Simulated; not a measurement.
# CH₆O₃Sn: one molecule under many settings

Aim: run CH₆O₃Sn under a spread of inputs, and see what each costs and gives.

Program: an electronic-structure code, Gaussian basis. Level of theory: the settings change from run to run. These are calculated values, not measurements.

## Step 1: The relaxed structure

The geometry comes from an earlier relaxation with PBE0-D4 in a triple-zeta def2 set; it is a stationary point, not always the lowest conformer. Sn takes a core potential in def2 sets; no spin-orbit term is included.

SMILES `C[O][SnH]([OH])[OH]`, 11 atoms, charge 0, spin multiplicity 1.

Atoms are counted from 1 here; the program's logs count them from 0.

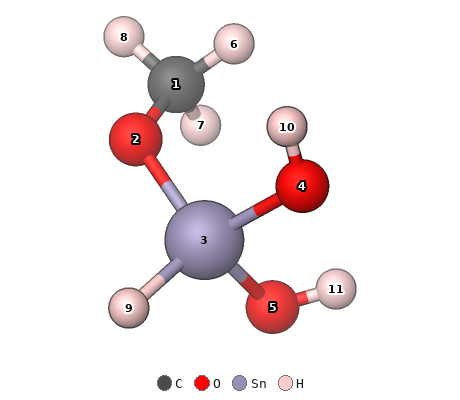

The geometry (carbon dark grey, oxygen red, tin purple, hydrogen pink); atoms are numbered from 1 in the order of the file.

## Step 2: PBE/def2-mTZVP

Options: multiplicity 3, restricted open-shell orbitals, atoms shaken by 0.03 Å, D3(BJ) with three-body dispersion, relativity set to scalar.

Input file in.yaml:

```yaml
crystal:
  periodic: [false, false, false]
  atoms:
    - {symbol: C, position_ang: [-0.026755, 1.612076, -0.756809]}
    - {symbol: O, position_ang: [0.912088, 0.418998, -0.826276]}
    - {symbol: Sn, position_ang: [0.590602, -1.129868, 0.292043]}
    - {symbol: O, position_ang: [-1.039239, -1.982728, -0.187092]}
    - {symbol: O, position_ang: [0.285357, -0.445658, 2.196052]}
    - {symbol: H, position_ang: [-1.033575, 1.426765, -1.086135]}
    - {symbol: H, position_ang: [0.065242, 1.992153, 0.221644]}
    - {symbol: H, position_ang: [0.398587, 2.354113, -1.441384]}
    - {symbol: H, position_ang: [2.009316, -1.961449, 0.256134]}
    - {symbol: H, position_ang: [-1.317942, -1.904416, -1.081734]}
    - {symbol: H, position_ang: [-0.684721, -0.483731, 2.312734]}
basis:
  gaussian: {orbitals: def2-mTZVP}
magnetization: {spin_polarized: false, initial_magnetization: 2}
hamiltonian: {xc: {name: PBE}, dispersion: d3bjatm, pseudopotentials: {relativity: scalar}}
```

The run is started by

```
$ dft run in.yaml --threads 4 --pin off --events-out ev --progress --plain --max-ram 10444MiB
```

Output:

```text
Functional definition: PBE
  name "PBE"
  cite "Perdew, Burke & Ernzerhof, Phys. Rev. Lett. 77, 3865 (1996) doi:10.1103/PhysRevLett.77.3865"
  parent pbe
  parameter kappa = 0.804
  parameter beta = 0.06672455060314922
  exchange = pbe_x(kappa = kappa, mu = beta*pi^2/3)
  correlation = pbe_c(beta = beta)
1281 factors; their error is unknown
mean field evaluation 1: about -13076.4561 eV, gradient 1.1e2 eV
mean field evaluation 2: about -12846.7217 eV, gradient 2.9e2 eV
mean field evaluation 4: about -13083.4293 eV, gradient 8.8e1 eV
mean field evaluation 8: about -13096.5653 eV, gradient 3.9e1 eV
mean field evaluation 16: about -13101.6707 eV, gradient 3.4e0 eV
mean field evaluation 32: about -13101.7434 eV, gradient 2.4e-3 eV
mean field evaluation 64: about -13101.5789 eV, gradient 1.2e0 eV
mean field evaluation 96: about -13100.7082 eV, gradient 3.0e0 eV
mean field evaluation 128: about -13101.6763 eV, gradient 1.1e-1 eV
mean field evaluation 160: about -13101.7142 eV, gradient 9.0e-1 eV
mean field -13101.74343713 eV, -481.4801906340 hartree, gradient 1.5e-5 eV, S^2 2.000000; 10 other end points of the search recorded, 0 dependent functions left out
reference -13101.74349653 eV, -481.4801928170 hartree; 30, 28 occupied and 115, 117 virtual orbitals, 1281 factors
Total energy: -13101.94143874 eV, -481.4874670590 hartree
Relativity: scalar
```

Wall time 11 s (4 threads of INTEL XEON PLATINUM 8581C at 2.30GHz, shared host); peak memory 0.43 GiB.

## Step 3: B97/def2-TZVPP

Input file in.yaml:

```yaml
crystal:
  periodic: [false, false, false]
  atoms:
    - {symbol: C, position_ang: [0.020005, 1.579361, -0.769856]}
    - {symbol: O, position_ang: [0.863769, 0.452807, -0.846596]}
    - {symbol: Sn, position_ang: [0.608964, -1.064843, 0.354415]}
    - {symbol: O, position_ang: [-1.064266, -1.949195, -0.148350]}
    - {symbol: O, position_ang: [0.231438, -0.431302, 2.157609]}
    - {symbol: H, position_ang: [-1.015458, 1.343197, -1.048066]}
    - {symbol: H, position_ang: [0.011790, 2.025350, 0.231858]}
    - {symbol: H, position_ang: [0.393624, 2.329486, -1.472199]}
    - {symbol: H, position_ang: [2.001221, -2.020632, 0.290789]}
    - {symbol: H, position_ang: [-1.276147, -1.858179, -1.080747]}
    - {symbol: H, position_ang: [-0.709540, -0.463150, 2.351744]}
basis:
  gaussian: {orbitals: def2-TZVPP}
hamiltonian: {xc: {name: B97}}
output: {forces: true}
```

The command is unchanged.

Output (excerpt; [...] marks lines left out):

```text
Functional definition: B97
  name "B97"
  cite "Becke, J. Chem. Phys. 107, 8554 (1997) doi:10.1063/1.475007"
[...]
      + integral(e_c_pw_opposite_spin*poly(b97_u_opposite, cos0, cos1, cos2))
1419 factors; their error is unknown
[...]
mean field -13109.69924902 eV, -481.7725613282 hartree, gradient 5.1e-5 eV, S^2 0.000000; 0 other end points of the search recorded, 0 dependent functions left out
[...]
reference -13109.69928245 eV, -481.7725625566 hartree; 29, 29 occupied and 229, 229 virtual orbitals, 1419 factors
Total energy: -13109.69928245 eV, -481.7725625566 hartree
Atom 0 at     0.020005     1.579361    -0.769856 Å, force    -0.136224     0.226307    -0.011296 eV/Å
Atom 1 at     0.863769     0.452807    -0.846596 Å, force     0.213509     0.015516    -0.188775 eV/Å
Atom 2 at     0.608964    -1.064843     0.354415 Å, force     0.217002    -0.178745    -0.032142 eV/Å
Atom 3 at    -1.064266    -1.949195    -0.148350 Å, force    -0.269539    -0.160579    -0.085631 eV/Å
Atom 4 at     0.231438    -0.431302     2.157609 Å, force    -0.056514     0.088997     0.313222 eV/Å
Atom 5 at    -1.015458     1.343197    -1.048066 Å, force    -0.031057     0.007000    -0.009729 eV/Å
Atom 6 at     0.011790     2.025350     0.231858 Å, force    -0.006575     0.025964     0.017743 eV/Å
Atom 7 at     0.393624     2.329486    -1.472199 Å, force     0.003178     0.026186    -0.017447 eV/Å
Atom 8 at     2.001221    -2.020632     0.290789 Å, force     0.070221    -0.045484     0.002493 eV/Å
Atom 9 at    -1.276147    -1.858179    -1.080747 Å, force    -0.007737    -0.011685    -0.003908 eV/Å
Atom 10 at    -0.709540    -0.463150     2.351744 Å, force     0.003736     0.006524     0.015470 eV/Å
Dipole moment:    -0.125278    -0.015765    -0.215825 e Å
```

It took 4.4 s on 4 threads of INTEL XEON PLATINUM 8581C at 2.30GHz, shared host; peak memory 0.8 GiB.

Largest force 0.330 eV/Å, dipole 1.20 D.

## Step 4: r2SCAN0/def2-mTZVPP

Options: unrestricted orbitals.

Edit in.yaml of step 3 so:

```diff
@@ -15,4 +15,4 @@
 basis:
-  gaussian: {orbitals: def2-TZVPP}
-hamiltonian: {xc: {name: B97}}
-output: {forces: true}
+  gaussian: {orbitals: def2-mTZVPP}
+magnetization: {spin_polarized: true, initial_magnetization: 0}
+hamiltonian: {xc: {name: r2SCAN0}}
```

Same command.

Output (excerpt; [...] marks lines left out):

```text
Functional definition: r2SCAN0
  name "r2SCAN0"
  cite "Bursch, Neugebauer, Ehlert & Grimme, J. Chem. Phys. 156, 134105 (2022) doi:10.1063/5.0086040"
  cite "Furness, Kaplan, Ning, Perdew & Sun, J. Phys. Chem. Lett. 11, 8208 (2020) doi:10.1021/acs.jpclett.0c02405"
  cite "Furness, Kaplan, Ning, Perdew & Sun, J. Phys. Chem. Lett. 11, 9248 (2020) doi:10.1021/acs.jpclett.0c03077"
  parent r2scan
[...]
1413 factors; their error is unknown
[...]
mean field -13107.56424281 eV, -481.6941012970 hartree, gradient 4.2e-5 eV, S^2 0.000000; 0 other end points of the search recorded, 0 dependent functions left out
reference -13107.56425632 eV, -481.6941017937 hartree; 29, 29 occupied and 128, 128 virtual orbitals, 1413 factors
Total energy: -13107.56425632 eV, -481.6941017937 hartree
```

Run time: 2.8 s. Hardware: 4 threads of INTEL XEON PLATINUM 8581C at 2.30GHz, shared host; peak memory 0.63 GiB.

⟨S²⟩ 0.000.

## Step 5: wB97X/def2-TZVP

Set apart from the defaults: the search for lower states set to off.

Edit in.yaml of step 4 so:

```diff
@@ -15,4 +15,5 @@
 basis:
-  gaussian: {orbitals: def2-mTZVPP}
-magnetization: {spin_polarized: true, initial_magnetization: 0}
-hamiltonian: {xc: {name: r2SCAN0}}
+  gaussian: {orbitals: def2-TZVP}
+hamiltonian: {xc: {name: wB97X}}
+scf: {lower_state_search: off}
+output: {forces: true}
```

Launched as before.

Output (excerpt; [...] marks lines left out):

```text
Functional definition: wB97X
  name "wB97X"
  cite "Chai & Head-Gordon, J. Chem. Phys. 128, 084106 (2008) doi:10.1063/1.2834918"
  cite "Becke, J. Chem. Phys. 107, 8554 (1997) doi:10.1063/1.475007"
[...]
  # The coefficients of nought are those of the uniform gas.
[...]
      + exact_x_lr(omega)
[...]
      + integral(e_c_pw_opposite_spin*poly(b97_u_opposite, 1, cos1, cos2, cos3, cos4))
[...]
1329 factors; their error is unknown
330 factors; integrals over basis functions are off by at most 9.3e-6 eV
[...]
mean field -13110.84330028 eV, -481.8146044365 hartree, gradient 2.7e-6 eV, S^2 0.000000; 0 other end points of the search recorded, 0 dependent functions left out
[...]
reference -13110.84325810 eV, -481.8146028863 hartree; 29, 29 occupied and 181, 181 virtual orbitals, 1329 factors
Total energy: -13110.84325810 eV, -481.8146028863 hartree
[...]
Atom 2 at     0.608964    -1.064843     0.354415 Å, force     0.120432    -0.029292    -0.009718 eV/Å
Atom 3 at    -1.064266    -1.949195    -0.148350 Å, force     0.018283     0.039402    -0.089773 eV/Å
Atom 4 at     0.231438    -0.431302     2.157609 Å, force    -0.092243    -0.008266    -0.019362 eV/Å
Atom 5 at    -1.015458     1.343197    -1.048066 Å, force     0.028850    -0.013913     0.005314 eV/Å
Atom 6 at     0.011790     2.025350     0.231858 Å, force     0.012613    -0.025400    -0.013755 eV/Å
Atom 7 at     0.393624     2.329486    -1.472199 Å, force    -0.024702    -0.020032     0.030127 eV/Å
Atom 8 at     2.001221    -2.020632     0.290789 Å, force    -0.048011     0.024797     0.000471 eV/Å
Atom 9 at    -1.276147    -1.858179    -1.080747 Å, force    -0.032101    -0.034114     0.057796 eV/Å
Atom 10 at    -0.709540    -0.463150     2.351744 Å, force     0.056995     0.018946     0.037058 eV/Å
Dipole moment:    -0.134483    -0.013650    -0.235092 e Å
Checks for a lower state left out: stability, starts, cluster_reference, orbital_swaps, neighbouring_geometries, increment
```

Wall time 3.2 s (4 threads of INTEL XEON PLATINUM 8581C at 2.30GHz, shared host); peak memory 0.64 GiB.

Largest force 0.196 eV/Å, dipole 1.30 D.

## Step 6: B3LYP5/def2-TZVPD

Options: the search for lower states set to light.

Edit in.yaml of step 5 so:

```diff
@@ -15,5 +15,5 @@
 basis:
-  gaussian: {orbitals: def2-TZVP}
-hamiltonian: {xc: {name: wB97X}}
-scf: {lower_state_search: off}
+  gaussian: {orbitals: def2-TZVPD}
+hamiltonian: {xc: {name: B3LYP5}}
+scf: {lower_state_search: light}
 output: {forces: true}
```

Launched as before.

Output (excerpt; [...] marks lines left out):

```text
Functional definition: B3LYP5
  name "B3LYP5"
  cite "Stephens, Devlin, Chabalowski & Frisch, J. Phys. Chem. 98, 11623 (1994) doi:10.1021/j100096a001"
  cite "Becke, Phys. Rev. A 38, 3098 (1988) doi:10.1103/PhysRevA.38.3098"
  cite "Lee, Yang & Parr, Phys. Rev. B 37, 785 (1988) doi:10.1103/PhysRevB.37.785"
  cite "Vosko, Wilk & Nusair, Can. J. Phys. 58, 1200 (1980) doi:10.1139/p80-159"
[...]
1496 factors; their error is unknown
[...]
mean field -13107.78774015 eV, -481.7023146728 hartree, gradient 2.1e-5 eV, S^2 0.000000; 0 other end points of the search recorded, 0 dependent functions left out
[...]
reference -13107.78806032 eV, -481.7023264390 hartree; 29, 29 occupied and 238, 238 virtual orbitals, 1496 factors
Total energy: -13107.78806032 eV, -481.7023264390 hartree
Atom 0 at     0.020005     1.579361    -0.769856 Å, force    -0.221169     0.377497    -0.030479 eV/Å
Atom 1 at     0.863769     0.452807    -0.846596 Å, force     0.235278    -0.017520    -0.192294 eV/Å
Atom 2 at     0.608964    -1.064843     0.354415 Å, force     0.364860    -0.233084    -0.054861 eV/Å
Atom 3 at    -1.064266    -1.949195    -0.148350 Å, force    -0.275441    -0.185867     0.037463 eV/Å
Atom 4 at     0.231438    -0.431302     2.157609 Å, force     0.056006     0.106294     0.319824 eV/Å
Atom 5 at    -1.015458     1.343197    -1.048066 Å, force     0.021840     0.012479     0.001521 eV/Å
Atom 6 at     0.011790     2.025350     0.231858 Å, force     0.001743    -0.000645    -0.027042 eV/Å
Atom 7 at     0.393624     2.329486    -1.472199 Å, force    -0.011265    -0.006458     0.011823 eV/Å
Atom 8 at     2.001221    -2.020632     0.290789 Å, force     0.072429    -0.049656     0.004720 eV/Å
Atom 9 at    -1.276147    -1.858179    -1.080747 Å, force    -0.083725    -0.019765    -0.165442 eV/Å
Atom 10 at    -0.709540    -0.463150     2.351744 Å, force    -0.160555     0.016726     0.094768 eV/Å
Dipole moment:    -0.104755    -0.016586    -0.218055 e Å
```

Wall time 3.6 s (4 threads of INTEL XEON PLATINUM 8581C at 2.30GHz, shared host); peak memory 0.86 GiB.

Largest force 0.439 eV/Å, dipole 1.16 D.

(Continued in part 2 of 2.)

Hardware used for the timed runs behind this: 4 threads of Intel Xeon Platinum 8581C. The machines were shared with other jobs. The program was a development build.
